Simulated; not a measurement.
# Single-point calculation, with input and output: Al

The run: single-point calculation of Al (defect cell, 26 atoms in the cell). Method and program: DFT, r2SCAN, plane waves, PAW, no spin polarisation.

The structure derives from a Materials Project entry. Some settings of this run were made unusual or wrong on purpose. Figures and captions count atoms from 1; the log counts them from 0 in places.

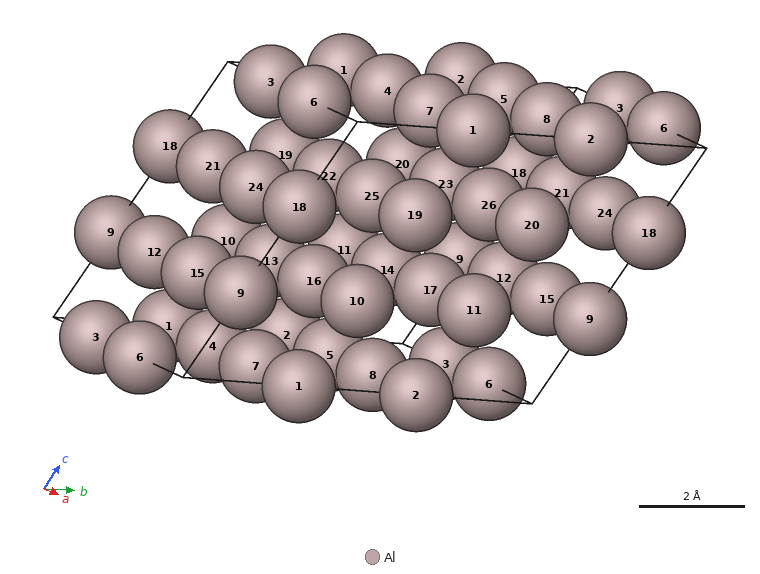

Fig. 1: The structure as given in the input (spheres-only view of the cell of the calculation, seen at an oblique angle; atoms are numbered from 1 in the order of the input).

**Input**
```yaml
crystal:
  lattice:
    - [4.79121526, 0.0, 4.79121526]
    - [4.79121526, 4.79121526, 0.0]
    - [0.0, 4.79121526, 4.79121526]
  atoms:
    - { symbol: Al, position: [0.0, 0.3317536041, 0.0] }
    - { symbol: Al, position: [0.0, 0.6682463959, 0.0] }
    - { symbol: Al, position: [0.3317536041, 0.0, 0.0] }
    - { symbol: Al, position: [0.3334604302, 0.3334604302, -0.0003812906] }
    - { symbol: Al, position: [0.3317536041, 0.6682463959, 0.0] }
    - { symbol: Al, position: [0.6682463959, 0.0, 0.0] }
    - { symbol: Al, position: [0.6682463959, 0.3317536041, 0.0] }
    - { symbol: Al, position: [0.6665395698, 0.6665395698, 0.0003812906] }
    - { symbol: Al, position: [0.0, 0.0, 0.3317536041] }
    - { symbol: Al, position: [-0.0003812906, 0.3334604302, 0.3334604302] }
    - { symbol: Al, position: [0.0, 0.6682463959, 0.3317536041] }
    - { symbol: Al, position: [0.3334604302, -0.0003812906, 0.3334604302] }
    - { symbol: Al, position: [0.3334604302, 0.3334604302, 0.3334604302] }
    - { symbol: Al, position: [0.3330007246, 0.6669992754, 0.3330007246] }
    - { symbol: Al, position: [0.6682463959, 0.0, 0.3317536041] }
    - { symbol: Al, position: [0.6669992754, 0.3330007246, 0.3330007246] }
    - { symbol: Al, position: [0.6669992754, 0.6669992754, 0.3330007246] }
    - { symbol: Al, position: [0.0, 0.0, 0.6682463959] }
    - { symbol: Al, position: [0.0, 0.3317536041, 0.6682463959] }
    - { symbol: Al, position: [0.0003812906, 0.6665395698, 0.6665395698] }
    - { symbol: Al, position: [0.3317536041, 0.0, 0.6682463959] }
    - { symbol: Al, position: [0.3330007246, 0.3330007246, 0.6669992754] }
    - { symbol: Al, position: [0.3330007246, 0.6669992754, 0.6669992754] }
    - { symbol: Al, position: [0.6665395698, 0.0003812906, 0.6665395698] }
    - { symbol: Al, position: [0.6669992754, 0.3330007246, 0.6669992754] }
    - { symbol: Al, position: [0.6665395698, 0.6665395698, 0.6665395698] }
basis:
  ecutwfc: 500
  xc_grid: 3
kpoints:
  mp_grid: { grid: [4, 4, 4], shift: [0.0, 0.0, 0.0] }
hamiltonian:
  xc: r2scan
scf:
  occupations: { method: gaussian, width: 0.1 }
  max_iter: 75
output:
  forces: true
  eigenvalues: true
```

Run as:
```bash
dft run input.yaml --threads 8 --pin off --max-ram 20480MiB --backend cpu --events-out ev --progress --plain --runs-dir out
```

**The program's output**
```
Engine: dft, x86_64-unknown-linux-gnu
Pseudopotentials: kind: paw
Pseudopotential: Al, paw, valence charge 3, recommended cutoff 500 eV (meta_gga), Al.paw
Functional definition: r2SCAN
  parameter k0 = 0.174
  parameter k1 = 0.065
  parameter a1 = 4.9479
  exchange = r2scan_x(k0 = k0, k1 = k1, a1 = a1)
  correlation = r2scan_c
Crystal: 26 atoms, lattice volume = 219.972 Å³
Basis set: ecut = 500 eV, 5601 PW (Γ), exchange–correlation on 150×150×150 points (27 copies of the dense FFT grid, shifted against one another)
Bands: 65, of which v1, the nominal top of the filled ones, is band 39 counted from 1 (38 counted from 0)
Symmetry: 48 space group operations
Space group: Fm-3m (ITA 225), of the structure as read, at distance tolerance 6.0e-5 Å
k-points: 8 of 64
Non-local potential: Al, projectors of the file, l = 0: 2, l = 1: 2, l = 2: 1
PAW form: soft (Blöchl's): semilocal exchange-correlation on the pseudo side does not see the compensation charge
PAW frozen core: Al, regenerated for the run's functional (the file was generated under x = pbe(κ = 0.804, μ = 0.2195149727645171), c = pbe(β = 0.06672455060314922))
PAW one-centre angular grid: Al, 302 points (default); XC on 160 Gauss nodes
Initial density: superposition of atomic densities (neutral atoms: chi_scale 0, normalization atom), corrected by the library's trained network
Initial wavefunctions: pseudopotential atomic-orbital guess
Functional: x = r2scan, c = r2scan; τ floored in thin density (d = 2e-4 eV/Å³)
SCF iter   1: F=—  HF=-13966.238377 eV  |F-HF|=—  |Δ(HF+E_count)|=         —  Δρ=7.23e-3  dr2=3.51e-1  dr2_τ=1.32e0  ethr=1.77e-3  ⟨swp⟩=11.6  Hψ=3855  notcnv=0  defer=47
preconditioner: auto → Resta (q_TF=auto, 2.295 Å⁻¹)  ε∞=5.6  [insulator: Δε(μ)=0.177 eV  Ē_g=10.362 eV  σ=0.100 eV  W_gap=0.63  n_scr=58 (ndim 8)  ℏωp=22.1 eV  f_vac=0.000  D(μ)=3.34/eV (n_scr^D=14)  ε∞_Penn≈5.6]
SCF iter   2: F=—  HF=-13966.269344 eV  |F-HF|=—  |Δ(HF+E_count)|=   3.10e-2  Δρ=3.76e-3  dr2=5.73e-2  dr2_τ=7.96e-4  ethr=4.51e-4  ⟨swp⟩=2.5  Hψ=984  notcnv=0  defer=148
preconditioner: auto → Kerker (q_TF=auto, 2.295 Å⁻¹)  [metal: Δε(μ)=0.096 eV  Ē_g=10.382 eV  σ=0.100 eV  W_gap=0.46  n_scr=58 (ndim 8)  ℏωp=22.1 eV  f_vac=0.000  D(μ)=3.65/eV (n_scr^D=14)]
SCF iter   3: F=—  HF=-13966.252923 eV  |F-HF|=—  |Δ(HF+E_count)|=   1.64e-2  Δρ=8.40e-4  dr2=2.02e-3  dr2_τ=3.39e-5  ethr=7.35e-5  ⟨swp⟩=2.2  Hψ=600  notcnv=0  defer=148
SCF iter   4: F=—  HF=-13966.252802 eV  |F-HF|=—  |Δ(HF+E_count)|=   1.21e-4  Δρ=3.10e-4  dr2=2.01e-4  dr2_τ=3.97e-6  ethr=2.59e-6  ⟨swp⟩=3.2  Hψ=705  notcnv=0  defer=28
automatic band count: iteration 4 solves 50 bands in place of 65: the levels show a gap, and the empty bands left out lie too high to hold charge; the band table lists the bands solved (type scf.n_extra_bands for more)
SCF iter   5: F=—  HF=-13966.252775 eV  |F-HF|=—  |Δ(HF+E_count)|=   2.74e-5  Δρ=5.71e-5  dr2=8.62e-6  dr2_τ=1.63e-7  ethr=2.58e-7  ⟨swp⟩=3.0  Hψ=693  notcnv=0  defer=28
SCF iter   6: F=—  HF=-13966.252771 eV  |F-HF|=—  |Δ(HF+E_count)|=   3.39e-6  Δρ=1.37e-5  dr2=8.90e-7  dr2_τ=4.88e-9  ethr=1.10e-8  ⟨swp⟩=3.6  Hψ=817  notcnv=0  defer=28
SCF iter   7: F=-13966.252772 eV  HF=-13966.252772 eV  |F-HF|=4.72e-9  |Δ(HF+E_count)|=   3.68e-7  Δρ=3.52e-6  dr2=3.24e-8  dr2_τ=6.22e-10  ethr=1.28e-10  ⟨swp⟩=25.8  Hψ=3678  notcnv=0
SCF 1 converged in 7 iterations: F = -13966.252772 eV  dr2 = 3.24e-8
  greatest PAW one-centre occupation: 0.589 electrons in one spin orbital (limit 2), on the Al atom at site 25 (counted from 0), in its partial waves of l = 0
```

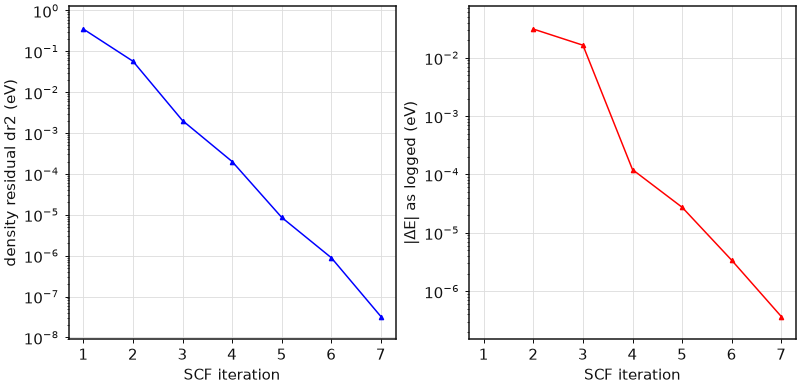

Fig. 2: Convergence of the self-consistent field: density residual dr2 and size of the energy change against the SCF iteration. The residual falls at every step.

```
SCF converged after 7 iterations
Free energy (F): -13966.252772 eV
Harris-Foulkes:  -13966.252772 eV  (|F-HF|=4.72e-9)
Internal energy: -13966.231899 eV  (E = F + TS)
E sigma→0 (E₀):  -13966.242335 eV
Entropy (-TS):   -0.020872 eV (-0.803 meV/atom)
Fermi energy:    16.498315 eV
--- Per-component energies (eV) ---
  E_band       = 779.809868
  E_kinetic    = 976.913274
  E_local      = 478.091485  (includes V_loc(G=0)·N_el)
  E_nonlocal   = 366.018440
  E_hartree    = 29.165095
  E_xc         = -1095.756395
  E_vxc        = -994.494076  (∫ρ·V_xc dr)
  E_paw        = -12360.303282  (= ΣΔE_a)
  E_vpaw       = -142.249747  (= ΣTr[D̂ρ^β])
  E_aug_tail   = -0.000037  (compensation charges beyond the density's cutoff)
  E_vtau       = 37.200542  (kinetic-family band-sum trace: ∫τ·v_τ [+ j·A + Jᵃ·Aᵃ] dr)
  E_ewald      = -2358.797669
  E_core_change = -1.562809  (= ΣΔE_core)
  E_smearing   = -0.020872  (= −TS)
  E_closure    = -0.000000  (closes the sum)
  Σ components = -13966.252772   (vs F -13966.252772, Δ=0.00e0)
--- Forces (eV/Å), atoms counted from 1 ---
  atom   1  Al    -1.26215784    -1.26215784     0.00000000
  atom   2  Al     1.26215784     1.26215784     0.00000000
  atom   3  Al    -1.26215784    -0.00000000    -1.26215784
  atom   4  Al    -0.09938784     0.09938784     0.09938784
  atom   5  Al    -0.00000000     1.26215784    -1.26215784
  atom   6  Al     1.26215784     0.00000000     1.26215784
  atom   7  Al    -0.00000000    -1.26215784     1.26215784
  atom   8  Al     0.09938784    -0.09938784    -0.09938784
  atom   9  Al    -0.00000000    -1.26215784    -1.26215784
  atom  10  Al     0.09938784    -0.09938784     0.09938784
  atom  11  Al     1.26215784     0.00000000    -1.26215784
  atom  12  Al     0.09938784     0.09938784    -0.09938784
  atom  13  Al    -0.09938784    -0.09938784    -0.09938784
  atom  14  Al    -0.00000000     0.00000000     0.16727962
  atom  15  Al     1.26215784    -1.26215784     0.00000000
  atom  16  Al     0.00000000     0.16727962     0.00000000
  atom  17  Al    -0.16727962    -0.00000000    -0.00000000
  atom  18  Al    -0.00000000     1.26215784     1.26215784
  atom  19  Al    -1.26215784    -0.00000000     1.26215784
  atom  20  Al    -0.09938784     0.09938784    -0.09938784
  atom  21  Al    -1.26215784     1.26215784     0.00000000
  atom  22  Al     0.16727962    -0.00000000     0.00000000
  atom  23  Al     0.00000000    -0.16727962     0.00000000
  atom  24  Al    -0.09938784    -0.09938784     0.09938784
  atom  25  Al    -0.00000000     0.00000000    -0.16727962
  atom  26  Al     0.09938784     0.09938784     0.09938784
  max |Σ_I F_I| component: 9.58e-16 eV/Å
--- Band table (eV; the first three rows and the last of 8) ---
  k-point 0: bands = ["-0.4328", "4.1947", "4.2233", "4.2233", "4.2233", "4.4638", "4.4638", "4.4638", "4.9218", "5.8375", "5.8375", "6.0871", "6.0871", "6.0871", "7.2024", "11.3554", "11.3554", "11.3554", "11.5602", "11.5602", "11.5602", "11.6557", "11.6557", "11.7694", "12.1161", "12.1161", "12.1161", "14.9494", "14.9494", "14.9494", "14.9732", "14.9732", "15.0202", "15.3238", "15.3238", "15.3238", "16.1552", "16.1552", "16.1552", "17.9623", "18.0253", "18.1146", "18.1146", "18.1146", "18.3114", "18.3114", "18.3114", "18.5899", "18.5899", "18.5899"]
  k-point 1: bands = ["-0.1252", "2.3188", "3.8421", "3.8421", "3.9633", "4.6565", "4.6565", "4.9985", "5.4740", "5.4740", "5.9243", "6.9461", "7.7390", "7.7390", "8.4964", "9.1224", "9.1224", "9.4630", "11.4997", "11.7551", "11.7551", "11.7606", "12.0531", "12.0531", "12.4579", "12.4579", "12.8724", "14.2415", "14.3790", "14.5280", "14.5280", "14.6811", "14.6811", "14.9383", "15.0224", "15.1275", "15.1275", "16.1433", "16.2195", "16.2195", "17.0967", "17.1673", "17.1673", "18.7823", "18.8599", "18.8599", "19.4675", "19.4740", "19.4740", "19.4856"]
  k-point 2: bands = ["0.6528", "0.9629", "3.8232", "3.8265", "3.8265", "4.1146", "4.1146", "4.7344", "6.9476", "6.9476", "7.1436", "7.1436", "7.1973", "7.5821", "9.0931", "9.9678", "9.9678", "9.9919", "9.9919", "10.2373", "10.7480", "11.6822", "11.7406", "11.9781", "11.9781", "12.0787", "12.2940", "12.2940", "13.8772", "14.1005", "14.1005", "14.3373", "14.3373", "14.4038", "16.0929", "16.3219", "16.3219", "16.3723", "16.3723", "16.5258", "17.6288", "17.7428", "17.7428", "17.9309", "18.1232", "18.1232", "19.9822", "19.9822", "20.1347", "20.3738"]
  k-point 7: bands = ["1.4487", "1.4940", "1.4940", "2.1350", "4.6708", "4.6708", "4.9334", "5.2113", "7.5904", "7.6077", "7.6077", "7.7442", "7.7980", "8.1688", "8.1688", "8.5043", "9.6221", "9.8826", "10.0141", "10.0141", "10.6554", "10.6554", "10.8460", "11.4179", "12.1349", "12.2275", "12.2275", "12.7021", "13.1703", "13.1703", "14.6105", "14.7929", "15.5500", "15.5500", "15.6021", "16.6081", "16.6081", "16.6229", "16.6327", "16.9261", "17.2385", "17.2385", "17.3733", "17.9268", "18.2160", "18.2160", "18.6049", "18.6522", "18.6522", "18.9053"]
```

**Outcome**

| quantity | value |
| --- | --- |
| outcome | converged |
| electrons treated | 78 |
| free energy | −13966.2528 eV |
| Fermi energy | 16.498 eV |
| gap on the k-point mesh | none (metallic) |
| largest force (length of the vector) | 1.785 eV/Å |
| hardware | 8 threads of Intel Xeon @ 2.50GHz (Skylake/Cascade Lake), 32 GiB of memory available, shared host |
| wall time | 4 s (CPU time 20 s) |
| peak memory | 1.4 GiB |

A setting was made wrong on purpose: a lattice far too small (`crystal.lattice`). The atoms are squeezed together and the pressure is enormous. The run converged all the same; its numbers are those of the faulty input and shouldn't be used.
